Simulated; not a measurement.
# BaFe2S4: parallel and opposed starts

Wanted: the moments of BaFe2S4 and the energy of each order that was tried.

Calculated with an electronic-structure code; PBEsol with U = 4.5 eV on Fe d; plane-wave spin-polarised DFT, collinear, default PAW files, self-consistent single point.

### 1. Starting point

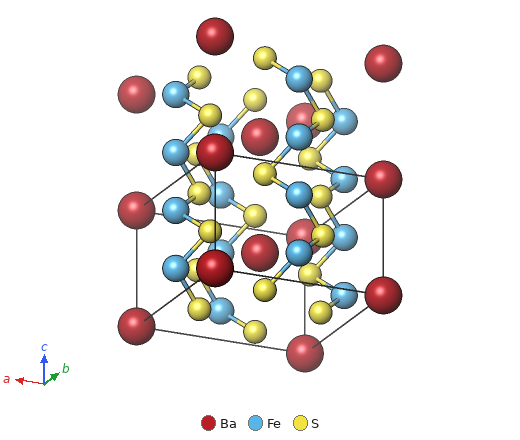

Start, viewed from a free direction; barium red, iron blue, sulfur yellow. 1×1×2 cells are drawn. This picture shows the conventional cell, with its axes. Some periodic images of atoms are drawn too.

### 2. Order 1, typed as ferro ++

The first start has every moment pointing the same way.

The input, input.yaml:

```yaml
crystal:
  lattice:
    - [-3.825469, 3.825469, 2.542929]
    - [3.825469, -3.825469, 2.542929]
    - [3.825469, 3.825469, -2.542929]
  atoms:
    - { symbol: Ba, position: [0.0, 0.0, 0.0] }
    - { symbol: Fe, position: [0.25, 0.75, 0.5], spin: 4.0 }
    - { symbol: Fe, position: [0.75, 0.25, 0.5], spin: 4.0 }
    - { symbol: S, position: [0.613964, 0.806698, 0.420662] }
    - { symbol: S, position: [0.806698, 0.386036, 0.192734] }
    - { symbol: S, position: [0.193302, 0.613964, 0.807266] }
    - { symbol: S, position: [0.386036, 0.193302, 0.579338] }
magnetization:
  spin_polarized: true
kpoints:
  mp_grid: { grid: [6, 6, 6] }
hamiltonian:
  xc: pbesol
  hubbard:
    sites: [{ species: Fe, l: d, u_eff: 4.5 }]
    projectors: ortho-atomic
scf:
  occupations: { method: fermi_dirac, width: 0.02 }
checkpoint:
  write: ground.run
  compress: false
  write_wavefunctions: false
  write_every: 100000
```

The run is started by

```
$ dft run input.yaml --threads 4 --pin off --max-ram 8192MiB --backend cpu --events-out ev --progress --plain --runs-dir out
```

Numbers of over 12 decimals in the logs are rounded to 6 here.

The log of the run:

```text
Engine: dft, aarch64-unknown-linux-gnu
Pseudopotentials: kind: paw
Pseudopotential: Ba, paw, valence charge 10, recommended cutoff 420 eV (normal), Ba.paw
Pseudopotential: Fe, paw, valence charge 16, recommended cutoff 420 eV (normal), Fe.paw
Pseudopotential: S, paw, valence charge 6, recommended cutoff 420 eV (normal), S.paw
Functional definition: PBEsol
  exchange = pbesol_x
  correlation = pbesol_c
Crystal: 7 atoms, lattice volume = 148.855 Å³
Basis set: ecut = 420 eV, 2869 PW (Γ)
Bands: 45, of which v1, the nominal top of the filled ones, is band 33 counted from 1 (32 counted from 0)
Symmetry: 8 space group operations
Space group: I4/m (ITA 87), of the structure as read, at distance tolerance 5.3e-5 Å
Magnetic group: BNS 87.75 (UNI 735), of the structure as read, at distance tolerance 5.3e-5 Å
k-points: 36 of 216
Non-local potential: Ba, projectors of the file, l = 0: 3, l = 1: 2, l = 2: 2, l = 3: 2
Non-local potential: Fe, projectors of the file, l = 0: 3, l = 1: 2, l = 2: 3, l = 3: 1
Non-local potential: S, projectors of the file, l = 0: 2, l = 1: 2, l = 2: 2
PAW form: soft (Blöchl's): semilocal exchange-correlation on the pseudo side does not see the compensation charge
PAW frozen core: Ba, regenerated for the run's functional, and the local potential with it (the file was generated under x = pbe(κ = 0.804, μ = 0.219515), c = pbe(β = 0.066725))
PAW frozen core: Fe, regenerated for the run's functional, and the local potential with it (the file was generated under x = pbe(κ = 0.804, μ = 0.219515), c = pbe(β = 0.066725))
PAW frozen core: S, regenerated for the run's functional, and the local potential with it (the file was generated under x = pbe(κ = 0.804, μ = 0.219515), c = pbe(β = 0.066725))
PAW one-centre angular grid: Ba, 194 points (default); XC on 64 Gauss nodes
PAW one-centre angular grid: Fe, 590 points (default); XC on 64 Gauss nodes
PAW one-centre angular grid: S, 110 points (default); XC on 64 Gauss nodes
Initial density: superposition of atomic densities (chi_scale 0.1, normalization cell, long waves kept (reshape's long-wave potential 0.01 eV rms))
Starting moments: Σ|m| = 8 μB on 2 of 7 sites
Initial wavefunctions: pseudopotential atomic-orbital guess
Functional: x = pbesol(κ = 0.804, μ = 0.123457), c = pbesol(β = 0.046)
SCF iter   1: F=—  HF=-18298.936187 eV  |F-HF|=—  |Δ(HF+E_count)|=         —  Δρ=2.70e-2 (↑1.96e-2 ↓2.70e-2)  dr2=3.41e0  dr2_m=1.55e-1  M=8.693 μB ∫|m|=8.715 μB  β_m=1.00  ethr=3.10e-3  ⟨swp⟩=10.6  Hψ=16551  notcnv=0
preconditioner: auto → Kerker (q_TF=auto, 2.382 Å⁻¹)  [metal: Δε(μ)=0.001 eV  Ē_g=9.721 eV  σ=0.020 eV  W_gap=0.01  n_scr=36 (ndim 8)  ℏωp=21.1 eV  f_vac=0.000  D(μ)=7.15/eV (n_scr^D=62)]
spin=Collinear: Kerker preconditioning applied to the charge; magnetization (m = ρ↑ − ρ↓) channel mixes plain (no charge-response kernel on spin).
SCF iter   2: F=—  HF=-18299.051431 eV  |F-HF|=—  |Δ(HF+E_count)|=   1.15e-1  Δρ=1.74e-2 (↑1.45e-2 ↓1.74e-2)  dr2=1.60e0  dr2_m=1.16e-1  M=8.136 μB ∫|m|=8.236 μB  β_m=0.30  ethr=3.10e-3  ⟨swp⟩=2.5  Hψ=4478  notcnv=0  defer=307
SCF iter   3: F=—  HF=-18299.032407 eV  |F-HF|=—  |Δ(HF+E_count)|=   1.90e-2  Δρ=1.52e-2 (↑1.33e-2 ↓1.52e-2)  dr2=9.81e-1  dr2_m=1.45e-1  M=7.881 μB ∫|m|=8.025 μB  β_m=0.30  ethr=2.42e-3  ⟨swp⟩=2.5  Hψ=3579  notcnv=0  defer=307
SCF iter   4: F=—  HF=-18298.894616 eV  |F-HF|=—  |Δ(HF+E_count)|=   1.38e-1  Δρ=1.29e-2 (↑1.29e-2 ↓5.91e-3)  dr2=5.65e-1  dr2_m=2.64e-2  M=8.061 μB ∫|m|=8.200 μB  β_m=0.30  ethr=1.49e-3  ⟨swp⟩=3.7  Hψ=6316  notcnv=0  defer=297
SCF iter   5: F=—  HF=-18298.927802 eV  |F-HF|=—  |Δ(HF+E_count)|=   3.32e-2  Δρ=1.65e-2 (↑9.02e-3 ↓1.65e-2)  dr2=1.87e-1  dr2_m=2.01e-1  M=7.412 μB ∫|m|=7.638 μB  β_m=0.30  ethr=8.56e-4  ⟨swp⟩=2.6  Hψ=4925  notcnv=0  defer=302
SCF iter   6: F=—  HF=-18299.026435 eV  |F-HF|=—  |Δ(HF+E_count)|=   9.86e-2  Δρ=1.05e-2 (↑1.05e-2 ↓8.30e-3)  dr2=2.07e-2  dr2_m=1.16e-1  M=7.359 μB ∫|m|=7.606 μB  β_m=0.30  ethr=2.84e-4  ⟨swp⟩=2.8  Hψ=5256  notcnv=0  defer=303
SCF iter   7: F=—  HF=-18299.118919 eV  |F-HF|=—  |Δ(HF+E_count)|=   9.25e-2  Δρ=1.57e-2 (↑9.76e-3 ↓1.57e-2)  dr2=1.08e-1  dr2_m=2.17e-1  M=6.915 μB ∫|m|=7.250 μB  β_m=0.30  ethr=3.14e-5  ⟨swp⟩=3.3  Hψ=5571  notcnv=0  defer=303
SCF iter   8: F=—  HF=-18299.232420 eV  |F-HF|=—  |Δ(HF+E_count)|=   1.14e-1  Δρ=1.80e-2 (↑9.69e-3 ↓1.80e-2)  dr2=2.28e-1  dr2_m=2.51e-1  M=6.567 μB ∫|m|=6.991 μB  β_m=0.30  ethr=3.14e-5  ⟨swp⟩=2.2  Hψ=4806  notcnv=0  defer=303
SCF iter   9: F=—  HF=-18299.385888 eV  |F-HF|=—  |Δ(HF+E_count)|=   1.53e-1  Δρ=2.50e-2 (↑9.85e-3 ↓2.50e-2)  dr2=7.21e-1  dr2_m=3.74e-1  M=6.062 μB ∫|m|=6.633 μB  β_m=0.30  ethr=3.14e-5  ⟨swp⟩=2.5  Hψ=3816  notcnv=0  defer=303
SCF iter  10: F=—  HF=-18299.582524 eV  |F-HF|=—  |Δ(HF+E_count)|=   1.97e-1  Δρ=2.39e-2 (↑6.31e-3 ↓2.39e-2)  dr2=9.50e-1  dr2_m=2.49e-1  M=6.000 μB ∫|m|=6.545 μB  β_m=0.30  ethr=3.14e-5  ⟨swp⟩=2.5  Hψ=4415  notcnv=0  defer=303
[...]
spin-set hold released at iteration 13 (site moments contracting): the magnetisation degrees of freedom join the quasi-Newton model from the next iteration; the mixer history was flushed
SCF iter  14: F=—  HF=-18299.708848 eV  |F-HF|=—  |Δ(HF+E_count)|=   8.20e-3  Δρ=5.26e-3 (↑4.57e-3 ↓5.26e-3)  dr2=1.83e-2  dr2_m=2.40e-2  M=6.000 μB ∫|m|=6.516 μB  β_m=0.44  ethr=3.14e-5  ⟨swp⟩=3.0  Hψ=6684  notcnv=0  defer=306
SCF iter  15: F=—  HF=-18299.736479 eV  |F-HF|=—  |Δ(HF+E_count)|=   2.76e-2  Δρ=4.33e-3 (↑1.85e-3 ↓4.33e-3)  dr2=1.43e-2  dr2_m=1.10e-2  M=6.000 μB ∫|m|=6.496 μB  β_m=0.45  ethr=2.77e-5  ⟨swp⟩=2.4  Hψ=5436  notcnv=0  defer=306
SCF iter  16: F=—  HF=-18299.758476 eV  |F-HF|=—  |Δ(HF+E_count)|=   2.20e-2  Δρ=1.78e-3 (↑1.46e-3 ↓1.78e-3)  dr2=2.37e-3  dr2_m=2.42e-3  M=6.000 μB ∫|m|=6.480 μB  β_m=0.83  ethr=2.17e-5  ⟨swp⟩=2.7  Hψ=5124  notcnv=0  defer=306
SCF iter  17: F=—  HF=-18299.765802 eV  |F-HF|=—  |Δ(HF+E_count)|=   7.33e-3  Δρ=4.59e-4 (↑3.80e-4 ↓4.59e-4)  dr2=7.68e-4  dr2_m=2.50e-5  M=6.000 μB ∫|m|=6.452 μB  β_m=0.91  ethr=3.59e-6  ⟨swp⟩=2.5  Hψ=6171  notcnv=0  defer=306
SCF iter  18: F=—  HF=-18299.765859 eV  |F-HF|=—  |Δ(HF+E_count)|=   5.77e-5  Δρ=1.50e-4 (↑6.62e-5 ↓1.50e-4)  dr2=6.44e-5  dr2_m=4.15e-6  M=6.000 μB ∫|m|=6.451 μB  β_m=0.96  ethr=1.16e-6  ⟨swp⟩=2.3  Hψ=4343  notcnv=0  defer=306
SCF iter  19: F=—  HF=-18299.765878 eV  |F-HF|=—  |Δ(HF+E_count)|=   1.85e-5  Δρ=4.64e-5 (↑3.65e-5 ↓4.64e-5)  dr2=6.25e-6  dr2_m=3.92e-7  M=6.000 μB ∫|m|=6.451 μB  β_m=0.98  ethr=9.75e-8  ⟨swp⟩=2.0  Hψ=4148  notcnv=0  defer=306
SCF iter  20: F=—  HF=-18299.765883 eV  |F-HF|=—  |Δ(HF+E_count)|=   5.52e-6  Δρ=2.02e-5 (↑1.17e-5 ↓2.02e-5)  dr2=1.20e-6  dr2_m=9.99e-8  M=6.000 μB ∫|m|=6.451 μB  β_m=0.99  ethr=9.47e-9  ⟨swp⟩=2.0  Hψ=4208  notcnv=0  defer=306
SCF iter  21: F=—  HF=-18299.765885 eV  |F-HF|=—  |Δ(HF+E_count)|=   1.66e-6  Δρ=8.40e-6 (↑2.34e-6 ↓8.40e-6)  dr2=4.83e-8  dr2_m=2.95e-8  M=6.000 μB ∫|m|=6.451 μB  β_m=0.99  ethr=1.52e-10  ⟨swp⟩=2.4  Hψ=9153  notcnv=0
SCF iter  22: F=—  HF=-18299.765885 eV  |F-HF|=—  |Δ(HF+E_count)|=   4.65e-7  Δρ=6.55e-6 (↑3.78e-6 ↓6.55e-6)  dr2=1.71e-7  dr2_m=3.68e-9  M=6.000 μB ∫|m|=6.451 μB  β_m=1.00  ethr=7.32e-11  ⟨swp⟩=3.0  Hψ=8152  notcnv=0
SCF iter  23: F=-18299.765885 eV  HF=-18299.765885 eV  |F-HF|=4.30e-9  |Δ(HF+E_count)|=   1.20e-8  Δρ=8.73e-7 (↑8.73e-7 ↓8.20e-7)  dr2=5.14e-9  dr2_m=7.58e-11  M=6.000 μB ∫|m|=6.451 μB  ethr=7.32e-11  ⟨swp⟩=1.0  Hψ=7702  notcnv=0
SCF 1 converged in 23 iterations: F = -18299.765885 eV  dr2 = 5.14e-9
  greatest PAW one-centre occupation: 1.003 electrons in one spin orbital (limit 2), on the Fe atom at site 2 (counted from 0), in its partial waves of l = 1
SCF converged after 23 iterations
Magnetization: 6.0000 μB (36.0000 up, 30.0000 down)
Absolute magnetization: 6.4535 μB (∫|ρ↑−ρ↓|, with the PAW one-centre terms)
Spin contamination: 0.3265 ħ² per cell (⟨S²⟩ above its minimum at these occupations)
Per-site moments (μB) at R_I (Å): [(0.033347, 1.362540), (2.636609, 0.881260), (2.636609, 0.881260), (-0.00657964, 0.881260), (-0.00657964, 0.881260), (-0.00657964, 0.881260), (-0.00657964, 0.881260)]
Free energy (F): -18299.765885 eV
Harris-Foulkes:  -18299.765885 eV  (|F-HF|=4.30e-9)
Internal energy: -18299.763296 eV  (E = F + TS)
E sigma→0 (E₀):  -18299.764591 eV
Entropy (-TS):   -0.002589 eV (-0.370 meV/atom)
Fermi energy:    8.230697 eV
--- Per-component energies (eV) ---
  E_band       = -796.023981
  E_kinetic    = 1298.587352
  E_local      = -8844.568056  (includes V_loc(G=0)·N_el)
  E_nonlocal   = 620.087340
  E_hartree    = 3796.537349
  E_xc         = -786.032213
  E_vxc        = -788.450345  (∫ρ·V_xc dr)
  E_hubbard    = 5.119973  (on-site DFT+U / exact-exchange correction)
  E_vhub       = -20.072530  (the Hubbard potential's part of the band-sum identity)
  E_paw        = -10149.769154  (= ΣΔE_a)
  E_vpaw       = -654.692223  (= ΣTr[D̂ρ^β])
  E_aug_tail   = 0.001756  (compensation charges beyond the density's cutoff)
  E_ewald      = -4240.485278
  E_core_change = 0.757634  (= ΣΔE_core)
  E_smearing   = -0.002589  (= −TS)
  E_closure    = -0.000000  (closes the sum)
  Σ components = -18299.765885   (vs F -18299.765885, Δ=0.00e0)
Occupation matrices written to <dir>
```

It took 15 s on 4 threads of Arm Neoverse V2, shared host; peak memory 0.81 GiB; 57 s of CPU time.

Site moment by atom:

```csv
atom,site moment (μB)
Ba1,0.03
Fe2,2.64
Fe3,2.64
S4,-0.01
S5,-0.01
S6,-0.01
S7,-0.01
```

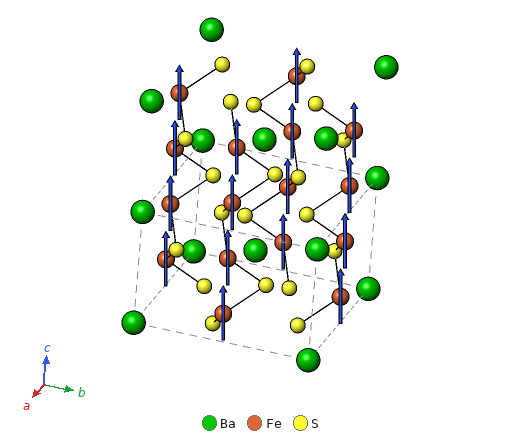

Site moment as arrows, the longest 2.64 μB. Up and down stand for the sign. Arrows give size and sign along the axis of quantisation, drawn up and down the page. 1×1×2 conventional cells are drawn. Some periodic images of atoms are drawn too.

The run ends ferromagnetic, with moments up to 2.64 μB.

### 3. Run 2 (antiferro +−)

Opposed moments come next; the k mesh has the same density, so that energies compare.

To compare like with like, the orbital state of the lowest run so far is carried over.

The input, input.yaml:

```yaml
crystal:
  lattice:
    - [-3.825469, 3.825469, 2.542929]
    - [3.825469, -3.825469, 2.542929]
    - [3.825469, 3.825469, -2.542929]
  atoms:
    - { symbol: Ba, position: [0.0, 0.0, 0.0] }
    - { symbol: Fe, position: [0.25, 0.75, 0.5], spin: 4.0 }
    - { symbol: Fe, position: [0.75, 0.25, 0.5], spin: -4.0 }
    - { symbol: S, position: [0.613964, 0.806698, 0.420662] }
    - { symbol: S, position: [0.806698, 0.386036, 0.192734] }
    - { symbol: S, position: [0.193302, 0.613964, 0.807266] }
    - { symbol: S, position: [0.386036, 0.193302, 0.579338] }
magnetization:
  spin_polarized: true
kpoints:
  mp_grid: { grid: [6, 6, 6] }
hamiltonian:
  xc: pbesol
  hubbard:
    occupation_matrices:
      a1_more:
        matrix:
          - [0.9736, 0.0, 0.0, 0.0, 0.0]
          - [0.0, 0.945, 0.0, 0.0, 0.0]
          - [0.0, 0.0, 0.945, 0.0, 0.0]
          - [0.0, 0.0, 0.0, 0.9676, 0.0415]
          - [0.0, 0.0, 0.0, 0.0415, 0.9184]
      a1_less:
        matrix:
          - [0.6492, 0.0, 0.0, 0.0, 0.0]
          - [0.0, 0.2527, 0.0, 0.0, 0.0]
          - [0.0, 0.0, 0.2527, 0.0, 0.0]
          - [0.0, 0.0, 0.0, 0.2527, -0.2576]
          - [0.0, 0.0, 0.0, -0.2576, 0.5791]
      a2_more:
        matrix:
          - [0.9736, 0.0, 0.0, 0.0, 0.0]
          - [0.0, 0.945, 0.0, 0.0, 0.0]
          - [0.0, 0.0, 0.945, 0.0, 0.0]
          - [0.0, 0.0, 0.0, 0.9676, 0.0415]
          - [0.0, 0.0, 0.0, 0.0415, 0.9184]
      a2_less:
        matrix:
          - [0.6492, 0.0, 0.0, 0.0, 0.0]
          - [0.0, 0.2527, 0.0, 0.0, 0.0]
          - [0.0, 0.0, 0.2527, 0.0, 0.0]
          - [0.0, 0.0, 0.0, 0.2527, -0.2576]
          - [0.0, 0.0, 0.0, -0.2576, 0.5791]
    sites:
      - { site: 1, l: d, u_eff: 4.5, starting_ns: [{ spin: up, occupation_matrix: a1_more }, { spin: down, occupation_matrix: a1_less }] }
      - { site: 2, l: d, u_eff: 4.5, starting_ns: [{ spin: up, occupation_matrix: a2_less }, { spin: down, occupation_matrix: a2_more }] }
    projectors: ortho-atomic
scf:
  occupations: { method: fermi_dirac, width: 0.02 }
  lower_state_search: "off"
checkpoint:
  write: ground.run
  compress: false
  write_wavefunctions: false
  write_every: 100000
```

The log of the run:

```text
[...]
Crystal: 7 atoms, lattice volume = 148.855 Å³
Basis set: ecut = 420 eV, 2869 PW (Γ)
Bands: 45, of which v1, the nominal top of the filled ones, is band 33 counted from 1 (32 counted from 0)
Symmetry: 4 space group operations
[...]
k-points: 36 of 216 (time reversal used)
[...]
Starting moments: Σ|m| = 8 μB on 2 of 7 sites
Starting magnetic order: antiferromagnet; an inversion exchanges its spin sublattices: spin-degenerate at every k-point
[...]
SCF iter   1: F=—  HF=-18300.291061 eV  |F-HF|=—  |Δ(HF+E_count)|=         —  Δρ=3.30e-2 (↑3.30e-2 ↓3.30e-2)  dr2=2.58e0  dr2_m=1.11e0  M=0.000 μB ∫|m|=6.543 μB  β_m=0.30  ethr=3.10e-3  ⟨swp⟩=6.9  Hψ=14337  notcnv=0  defer=133
[...]
spin=Collinear: Resta preconditioning applied to the charge; magnetization (m = ρ↑ − ρ↓) channel mixes plain (no charge-response kernel on spin).
SCF iter   2: F=—  HF=-18300.150533 eV  |F-HF|=—  |Δ(HF+E_count)|=   1.41e-1  Δρ=2.33e-2 (↑2.33e-2 ↓2.33e-2)  dr2=1.45e0  dr2_m=5.00e-1  M=0.000 μB ∫|m|=6.684 μB  β_m=0.30  ethr=3.10e-3  ⟨swp⟩=2.2  Hψ=4257  notcnv=0  defer=444
[...]
SCF iter  19: F=-18300.557901 eV  HF=-18300.557902 eV  |F-HF|=8.54e-8  |Δ(HF+E_count)|=   6.18e-8  Δρ=6.23e-6 (↑2.40e-6 ↓6.23e-6)  dr2=9.44e-8  dr2_m=8.33e-9  M=0.000 μB ∫|m|=6.930 μB  ethr=1.52e-10  ⟨swp⟩=13.5  Hψ=15723  notcnv=0
SCF 1 converged in 19 iterations: F = -18300.557901 eV  dr2 = 9.44e-8
[...]
SCF converged after 19 iterations
Magnetization: 0.0000 μB (33.0000 up, 33.0000 down)
Absolute magnetization: 6.9418 μB (∫|ρ↑−ρ↓|, with the PAW one-centre terms)
[...]
Per-site moments (μB) at R_I (Å): [(-6.754694131070377e-7, 1.362540), (2.965853, 0.881260), (-2.965804, 0.881260), (-9.629128640171283e-6, 0.881260), (-9.62912864062407e-6, 0.881260), (-9.629128640868512e-6, 0.881260), (-9.629128640839435e-6, 0.881260)]
Free energy (F): -18300.557901 eV
[...]
Internal energy: -18300.557901 eV  (E = F + TS)
E sigma→0 (E₀):  -18300.557901 eV
Fermi energy:    8.609182 eV
[...]
--- Specified on-site occupations, and those of the state reported ---
  electrons in the specified blocks: 13.4720 specified, 13.3109 found
  site 1 (l=d) ↓: largest change of an orbital's occupation 0.3994; electrons 1.9864 specified, 1.7980 found; spectral distance 0.3545
  site 2 (l=d) ↑: largest change of an orbital's occupation 0.3994; electrons 1.9864 specified, 1.7981 found; spectral distance 0.3545
[...]
Occupation matrices written to <dir>
```

Elapsed: 21 s, on 4 threads; peak memory 0.76 GiB; 83 s of CPU time.

Site moment by atom:

```csv
atom,site moment (μB)
Ba1,0.00
Fe2,2.97
Fe3,-2.97
S4,0.00
S5,0.00
S6,0.00
S7,0.00
```

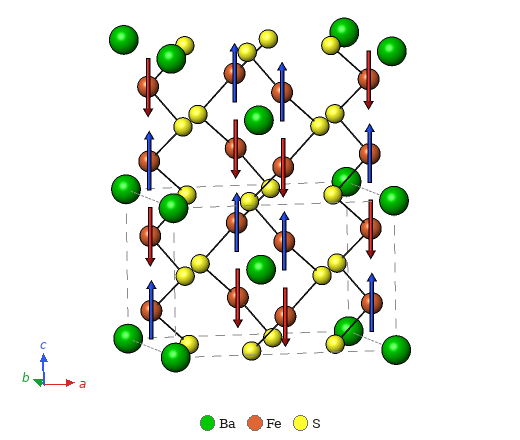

Site moment as arrows, the longest 2.97 μB. Up and down stand for the sign. Arrows give size and sign along the axis of quantisation, drawn up and down the page. The two directions have two colours. 1×1×2 conventional cells are drawn. Some periodic images of atoms are drawn too.

The run ends antiferromagnetic, with moments up to 2.97 μB, 113 meV an atom below the first run in free energy.

[end of part 1 of 2]

[Logs and program files are shortened in this print: banners, set-up blocks, solver, clock and traceback lines can be left out without a mark of their own.]

[Logs are printed without paths, hosts, clocks, repeated set-up lines and the standing remarks that a program may print on its own settings, such as how far it seeks lower states.]

[Hosts, paths, dates, database ids (printed as entryN), source tags and the programs' standing remarks are cut or masked in the printed files.]

[Where a cell is said to come from a database of computed structures, the database is the Materials Project.]
